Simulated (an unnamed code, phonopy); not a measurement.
# How BeS (F-43m) expands on warming, part 2 of 3

Aim: the lattice, expansion, heat capacity and bulk modulus of BeS as it warms.

What experiment has found for this phase:
- heat capacity C_P per formula unit 34.2 J/mol/K and bulk modulus 105 GPa near room temperature (given in “High-Throughput Prediction of Finite-Temperature Properties using the Quasi-Harmonic Approximation”, 2016, arXiv:1603.06924)

unnamed code; DFT LDA, scalar-relativistic, plane waves, PAW.

So far. Step 2 (A first coarse run): The start is under -3.2 GPa at this level and looks like an insulator or semiconductor on this mesh. Step 4 (Relaxing to small residual forces and stress): The residual pressure is -0.0033 GPa, small enough for phonons. The relaxed cell has a = 4.796 Å (conventional setting).

The database entry behind the starting cell differs from later determinations by our own check (0.1 to 0.3 % short, probably kX units), so it need not match the best structure at ambient conditions.

## 5. Phonons on strained cells, cutoff 487.2 eV, k-mesh 8×8×8

The study relaxes the crystal at several strains, solves the phonons on some of them and minimises the free energy at each temperature (static energy, vibrations, the electrons in a metal, and PV under a set pressure); the q-mesh sets how far the force constants reach.

input.yaml

```yaml
crystal:
  lattice:
    - [0.0, 2.3982014681, 2.3982014681]
    - [2.3982014681, 0.0, 2.3982014681]
    - [2.3982014681, 2.3982014681, 0.0]
  atoms:
    - { symbol: Be, position: [0.0, 0.0, 0.0] }
    - { symbol: S, position: [0.25, 0.25, 0.25] }
kpoints:
  mp_grid: { grid: [8, 8, 8] }
hamiltonian:
  xc: lda
scf:
  occupations: { method: fixed }
output:
  eigenvalues: true
phonons:
  method: dfpt
  qmesh: [2, 2, 2]
  temperatures: { t_max: 800.0, t_step: 50 }
  thermal_expansion: {}
```

Launch:

```
dft run input.yaml --threads 4 --pin off --max-ram 16384MiB --backend cpu --events-out ev --progress --plain --runs-dir out
```

Numbers of over 12 decimals in the logs are rounded to 6 here.

The log of the run:

```text
Warning: phonons: the dynamical matrix that this run interpolates holds no multipole term above the dipole-dipole one, and a site of this crystal is no centre of inversion, so its interpolated transverse optical and acoustic branches and sound speeds can stay off near Gamma, and the density of states and the thermodynamics with them. What a run solves at a wave vector of phonons.qpoints, Gamma apart, where the deck admits one, is free of this, and under fd what a larger phonons.supercell samples
[...]
Crystal: 2 atoms, lattice volume = 27.586 Å³
Basis set: ecut = 487.2 eV, 645 PW (Γ), exchange–correlation on 50×50×50 points (8 copies of the dense FFT grid, shifted against one another)
Bands: 8, of which v1, the nominal top of the filled ones, is band 4 counted from 1 (3 counted from 0)
Symmetry: 24 space group operations
[...]
k-points: 29 of 512 (time reversal used)
[...]
SCF iter   1: F=—  HF=-960.020284 eV  |F-HF|=—  |Δ(HF+E_count)|=         —  Δρ=4.66e-3  dr2=3.64e-3  ethr=1.77e-3  ⟨swp⟩=4.4  Hψ=1678  notcnv=0  defer=43
[...]
SCF iter   8: F=-960.019252 eV  HF=-960.019252 eV  |F-HF|=2.50e-12  |Δ(HF+E_count)|=  8.44e-11  Δρ=1.11e-7  dr2=3.93e-12  ethr=1.00e-12  ⟨swp⟩=6.9  Hψ=1279  notcnv=0
SCF 1 converged in 8 iterations: F = -960.019252 eV  dr2 = 3.93e-12
[...]
relax step   1: F+E_penalty+E_count = -960.01925165 eV  Δ(F+E_penalty+E_count) = +0.000e0 eV  max|allowed force component| = 1.827e-16 eV/Å  Δτ_max = 0.0000 Å  (8 SCF iters, accepted)
SCF converged after 8 iterations
Free energy (F): -960.019252 eV
[...]
Internal energy: -960.019252 eV  (E = F + TS)
E sigma→0 (E₀):  -960.019252 eV
Fermi energy:    5.554363 eV
[...]
--- Stress (GPa, compression-positive) ---
       -0.004885      -0.000000       0.000000
       -0.000000      -0.004885       0.000000
       -0.000000       0.000000      -0.004885
  P = ⅓ Tr σ = -0.0049 GPa (-0.049 kbar)
--- Band table (eV; the first three rows and the last of 29) ---
[...]
── thermal expansion: 3 new cells, 3 in all ──
thermal expansion: relaxation of cell 2
thermal expansion: relaxation of cell 3
── thermal expansion: 2 new cells, 5 in all ──
thermal expansion: relaxation of cell 4
thermal expansion: lower-state search of cell 4
thermal expansion: phonons of cell 4
thermal expansion: relaxation of cell 5
thermal expansion: phonons of cell 5
── thermal expansion: 6 new cells, 11 in all ──
thermal expansion: relaxation of cell 6
thermal expansion: relaxation of cell 7
thermal expansion: relaxation of cell 8
thermal expansion: relaxation of cell 9
thermal expansion: relaxation of cell 10
thermal expansion: relaxation of cell 11
thermal expansion: phonons of cell 6
thermal expansion: phonons of cell 7
thermal expansion: phonons of cell 8
WARN: thermal expansion: narrow_supercell: the supercell is narrow for a crystal that has a band gap and may be polar, so the expansion can be far off: type phonons.supercell or phonons.qmesh [3, 3, 3] or more in a new run
--- Relaxed structure (1 steps of the walk, 1 accepted, 0 SCFs on fresh bases) ---
  F+E_penalty+E_count = -960.01925165 eV   max|allowed force component| = 1.827e-16 eV/Å
  atoms:
    - { symbol: Be, position: [0.0, 0.0, 0.0] }
    - { symbol: S, position: [0.25, 0.25, 0.25] }
--- Thermal expansion: 11 cells in 3 rounds, 0 GPa ---
  no lower state was reached at cell 4
  without vibrations: a 3.39152, b 3.39152, c 3.39152 Å, V 27.5846 Å³, B 102.16 GPa
  at 0 K: a 3.40300, b 3.40300, c 3.40300 Å, V 27.8657 Å³, B 99.70 GPa
  zero-point expansion: a +0.339, b +0.339, c +0.339, V +1.019 %
      T/K        a/Å        b/Å        c/Å       V/Å³ | expansion of a, b, c, V (1e-6/K)   | that of V in the mean from 25 °C | C_P, C_V (J/mol K of the cell) | B_T, B_S (GPa)
     0.00    3.40300    3.40300    3.40300    27.8657 |    0.00    0.00    0.00    0.00 |    5.80 |     0.000     0.000 |    99.70    99.70
   100.00    3.40302    3.40302    3.40302    27.8662 |    0.39    0.39    0.39    1.17 |    8.63 |    11.239    11.239 |    99.64    99.64
   200.00    3.40356    3.40356    3.40356    27.8795 |    2.98    2.98    2.98    8.94 |   12.56 |    26.259    26.232 |    99.13    99.23
   298.15    3.40496    3.40496    3.40496    27.9139 |    5.23    5.23    5.23   15.70 |       - |    35.685    35.564 |    98.25    98.59
   350.00    3.40596    3.40596    3.40596    27.9385 |    6.04    6.04    6.04   18.13 |   16.98 |    38.848    38.659 |    97.72    98.20
   450.00    3.40821    3.40821    3.40821    27.9940 |    7.12    7.12    7.12   21.35 |   18.91 |    42.835    42.500 |    96.64    97.40
   550.00    3.41077    3.41077    3.41077    28.0570 |    7.81    7.81    7.81   23.42 |   20.35 |    45.218    44.731 |    95.51    96.55
   650.00    3.41352    3.41352    3.41352    28.1249 |    8.29    8.29    8.29   24.87 |   21.48 |    46.756    46.114 |    94.36    95.68
   750.00    3.41641    3.41641    3.41641    28.1966 |    8.66    8.66    8.66   25.97 |   22.41 |    47.821    47.020 |    93.20    94.78
   800.00    3.41791    3.41791    3.41791    28.2335 |    8.81    8.81    8.81   26.44 |   22.82 |    48.239    47.359 |    92.61    94.33
  the static fit leaves 0.001 meV an atom of the energies and, of the stresses, 0.000 GPa of each cell's largest along a strain (root mean squares over the cells), whose Pulay part it has at -0.010 GPa
  vibrations' free energy: its fit leaves 0.0000 meV an atom at the most
  the electrons' free energy at temperature is not in it: every band gap is over 0.83 eV
  free energies summed between the sampled wave vectors
  estimated error of the fitted expansion in any direction: up to 0.030e-6/K, at 800 K (an estimate, not a bound: it was exceeded on models of known expansion)
  by sums over the sampled wave vectors an expansion of the volume parts by up to 2.38e-6/K
  by a static energy of one degree less an expansion of the volume parts by up to 0.01e-6/K
  band gaps on the cells' k-points are 2.754 to 2.928 eV
  narrow_supercell: the supercell is narrow for a crystal that has a band gap and may be polar, so the expansion can be far off: type phonons.supercell or phonons.qmesh [3, 3, 3] or more in a new run
```

Wall time 29 s (4 threads of Intel Xeon Platinum 8375C at 2.90GHz (Ice Lake), shared host); peak memory 0.57 GiB.

This step gave:

```
pressure                                         : -0.004885 GPa
gap on the k-mesh                                : 2.824 eV
volume expansion coefficient at 298 K            : 15.70 1e-6/K
C_P at 298 K                                     : 17.84 J/mol-atom/K
entropy at 298 K                                 : 15.21 J/mol-atom/K
isothermal bulk modulus at 298 K                 : 98.25 GPa
Grüneisen parameter at 298 K                     : 0.7289
volume at 298 K                                  : 13.96 Å³/atom
principal linear expansion coefficients at 298 K : 5.232, 5.232, 5.232 1e-6/K
```

Strained cells of the study; zero-point energy where phonons were solved; the pressures are stresses at a fixed cutoff and can carry an offset from the finite basis. Expansion cells, by row:

```csv
cell,|a| (Å),|b| (Å),|c| (Å),V (Å³/atom),E - E_lowest (meV/atom),"pressure, compression positive (GPa)",gap (eV),zero-point energy (meV/atom)
1,3.392,3.392,3.392,13.79,0,-0.015,2.824,-
2,3.419,3.419,3.419,14.13,2.486,-2.348,2.878,-
3,3.365,3.365,3.365,13.47,2.537,2.539,2.769,-
4,3.392,3.392,3.392,13.79,0,-0.027,2.825,77.55
5,3.409,3.409,3.409,14,0.998,-1.512,2.858,76.23
6,3.404,3.404,3.404,13.94,0.5,-1.082,2.848,76.62
7,3.416,3.416,3.416,14.09,1.957,-2.094,2.872,75.69
8,3.428,3.428,3.428,14.24,4.356,-3.067,2.894,74.76
9,3.358,3.358,3.358,13.39,3.962,3.205,2.754,-
10,3.375,3.375,3.375,13.59,0.97,1.544,2.79,-
11,3.446,3.446,3.446,14.46,9.677,-4.452,2.928,-
```

Quasi-harmonic; a, b, c are the run's own cell vectors. Expansion, by row:

```csv
T (K),a (Å),b (Å),c (Å),alpha (deg),beta (deg),gamma (deg),cell volume (Å³/cell),alpha_a (1e-6/K),alpha_b (1e-6/K),alpha_c (1e-6/K),alpha_V (1e-6/K),C_P (J/mol-atom/K),C_V (J/mol-atom/K),S (J/mol-atom/K),B_T (GPa),B_S (GPa),Grueneisen,extrapolation,fit error (1e-6/K)
0,3.403,3.403,3.403,60,60,60,27.87,0,0,0,0,0,0,0,99.7,99.7,-,0,0
50,3.403,3.403,3.403,60,60,60,27.87,-0.01,-0.01,-0.01,-0.04,1.366,1.366,0.446,99.7,99.7,-0.023,0,0
100,3.403,3.403,3.403,60,60,60,27.87,0.39,0.39,0.39,1.17,5.62,5.62,2.674,99.64,99.64,0.174,0,0
150,3.403,3.403,3.403,60,60,60,27.87,1.55,1.55,1.55,4.66,9.656,9.653,5.73,99.45,99.48,0.402,0,0
200,3.404,3.404,3.404,60,60,60,27.88,2.98,2.98,2.98,8.94,13.13,13.12,9,99.13,99.23,0.567,0,0.01
250,3.404,3.404,3.404,60,60,60,27.89,4.25,4.25,4.25,12.76,15.86,15.83,12.24,98.71,98.92,0.668,0,0.01
298.1,3.405,3.405,3.405,60,60,60,27.91,5.23,5.23,5.23,15.7,17.84,17.78,15.21,98.25,98.59,0.729,0,0.01
300,3.405,3.405,3.405,60,60,60,27.91,5.26,5.26,5.26,15.79,17.91,17.85,15.32,98.24,98.58,0.731,0,0.01
350,3.406,3.406,3.406,60,60,60,27.94,6.04,6.04,6.04,18.13,19.42,19.33,18.2,97.72,98.2,0.771,0,0.01
400,3.407,3.407,3.407,60,60,60,27.97,6.65,6.65,6.65,19.94,20.56,20.43,20.87,97.19,97.81,0.799,0,0.01
450,3.408,3.408,3.408,60,60,60,27.99,7.12,7.12,7.12,21.35,21.42,21.25,23.34,96.64,97.4,0.819,0,0.01
500,3.409,3.409,3.409,60,60,60,28.02,7.5,7.5,7.5,22.49,22.08,21.88,25.64,96.08,96.98,0.833,0,0.01
550,3.411,3.411,3.411,60,60,60,28.06,7.81,7.81,7.81,23.42,22.61,22.37,27.77,95.51,96.55,0.845,0,0.01
600,3.412,3.412,3.412,60,60,60,28.09,8.07,8.07,8.07,24.2,23.03,22.75,29.75,94.94,96.12,0.854,0,0.01
650,3.414,3.414,3.414,60,60,60,28.12,8.29,8.29,8.29,24.87,23.38,23.06,31.61,94.36,95.68,0.862,0,0.01
700,3.415,3.415,3.415,60,60,60,28.16,8.48,8.48,8.48,25.45,23.67,23.31,33.35,93.78,95.23,0.868,0,0.01
750,3.416,3.416,3.416,60,60,60,28.2,8.66,8.66,8.66,25.97,23.91,23.51,34.99,93.2,94.78,0.874,0,0.02
800,3.418,3.418,3.418,60,60,60,28.23,8.81,8.81,8.81,26.44,24.12,23.68,36.55,92.61,94.33,0.879,0,0.03
```

The expansion coefficient by temperature; values in 1e-6/K:

```csv
temperature (K),volume,principal 1
0,0,0
50,-0.04,-0.01
100,1.17,0.39
150,4.66,1.55
200,8.94,2.98
250,12.8,4.25
298,15.7,5.23
300,15.8,5.26
350,18.1,6.04
400,19.9,6.65
450,21.4,7.12
500,22.5,7.5
550,23.4,7.81
600,24.2,8.07
650,24.9,8.29
700,25.4,8.48
750,26.0,8.66
800,26.4,8.81
```

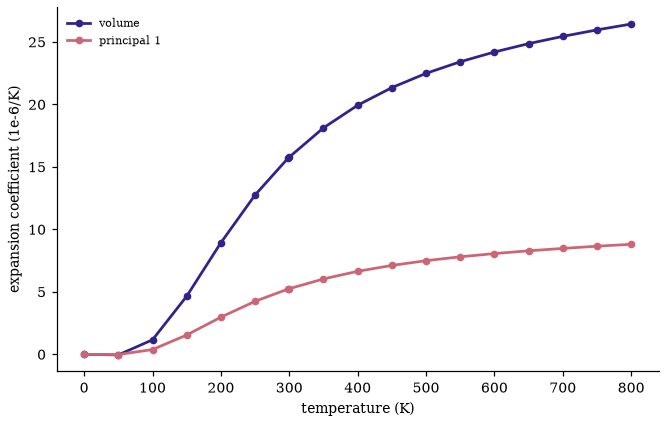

Expansion coefficient, plotted against temperature.

At 298 K the volume expansion is 15.7 × 10⁻⁶/K and B_T is 98.3 GPa. The log warns that this q-mesh is too narrow, so the figure can be far off. The program raised the cutoff to 487.2 eV by itself: with no cutoff typed, the study takes about 1.16 times the default for its relaxations and scales it with the volume for the phonons.

## 6. Quasi-harmonic fit by phonopy

This step: DFT LDA, scalar-relativistic, plane waves, PAW (phonopy 4.10.0).

Numbers from this step:

- volume expansion coefficient at 300 K: 15.7 1e-6/K
- isothermal bulk modulus at 300 K: 98.07 GPa
- C_P at 300 K: 17.90 J/mol-atom/K
- Grüneisen parameter at 300 K: 0.725

Energy (each curve on its own zero) against volume; values in meV/atom:

```csv
volume (Å³/atom),static,F at 0 K,F at 300 K,F at 800 K
13.795,0,1.38,1.62,3.08
13.941,0.5,0.95,1.03,1.52
14.003,1,1.06,1.07,1.15
14.088,1.96,1.48,1.4,0.89
14.238,4.36,2.95,2.7,1.17
```

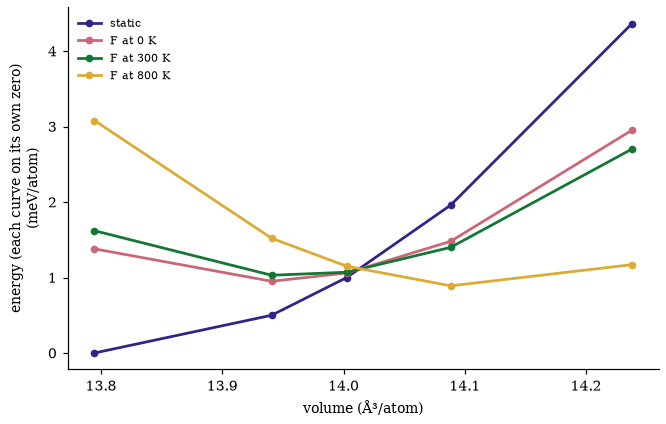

Energy (each curve on its own zero), plotted against volume.

Phonopy-qha, vinet fit of F(V) at each temperature. Qha vinet, by row:

```csv
T (K),fitted volume (Å³/atom),alpha_V (1e-6/K),B_T (GPa),C_P (J/mol-atom/K),Grueneisen
100,13.93,1.57,99.4,5.456,0.2333
150,13.94,4.8,99.22,9.574,0.4138
200,13.94,8.88,98.91,13.07,0.562
250,13.95,12.65,98.52,15.83,0.6614
300,13.96,15.7,98.07,17.9,0.7254
350,13.97,18.07,97.6,19.43,0.7675
400,13.98,19.89,97.11,20.57,0.7963
450,14,21.32,96.6,21.43,0.8169
500,14.01,22.46,96.09,22.1,0.8322
550,14.03,23.38,95.57,22.62,0.8441
600,14.05,24.16,95.05,23.05,0.8536
650,14.06,24.81,94.52,23.39,0.8614
700,14.08,25.38,93.99,23.68,0.8681
```

Table of volume expansion coefficient by temperature; values in 1e-6/K:

```csv
temperature (K),"phonopy-qha, Vinet",unnamed code's own study
100,1.57,1.17
150,4.8,4.66
200,8.88,8.94
250,12.7,12.8
300,15.7,15.8
350,18.1,18.1
400,19.9,19.9
450,21.3,21.4
500,22.5,22.5
550,23.4,23.4
600,24.2,24.2
650,24.8,24.9
700,25.4,25.4
```

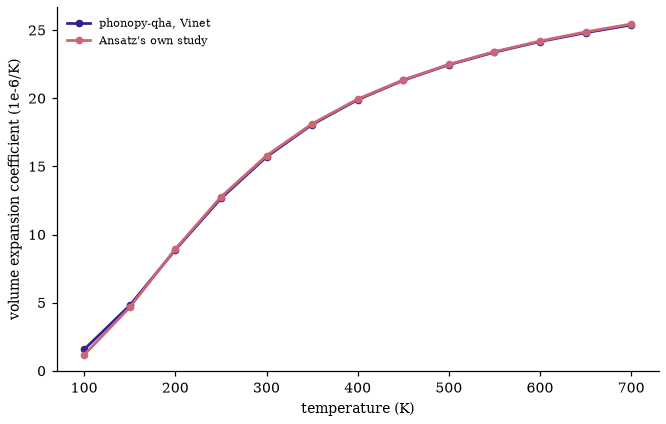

Volume expansion coefficient, plotted against temperature.

The fit gives a volume expansion of 15.7 × 10⁻⁶/K at 300 K, against 15.7 at 298 K from the study itself, whose static fit uses more cells.

(Continued in part 3 of 3.)

[Logs are printed without paths, hosts, clocks, repeated set-up lines and the standing remarks that a program may print on its own settings, such as how far it seeks lower states.]

[Hosts, paths, dates, database ids (printed as entryN), source tags and the programs' standing remarks are cut or masked in the printed files.]

[A step with changed settings may run another functional than the one named; its input shows which.]
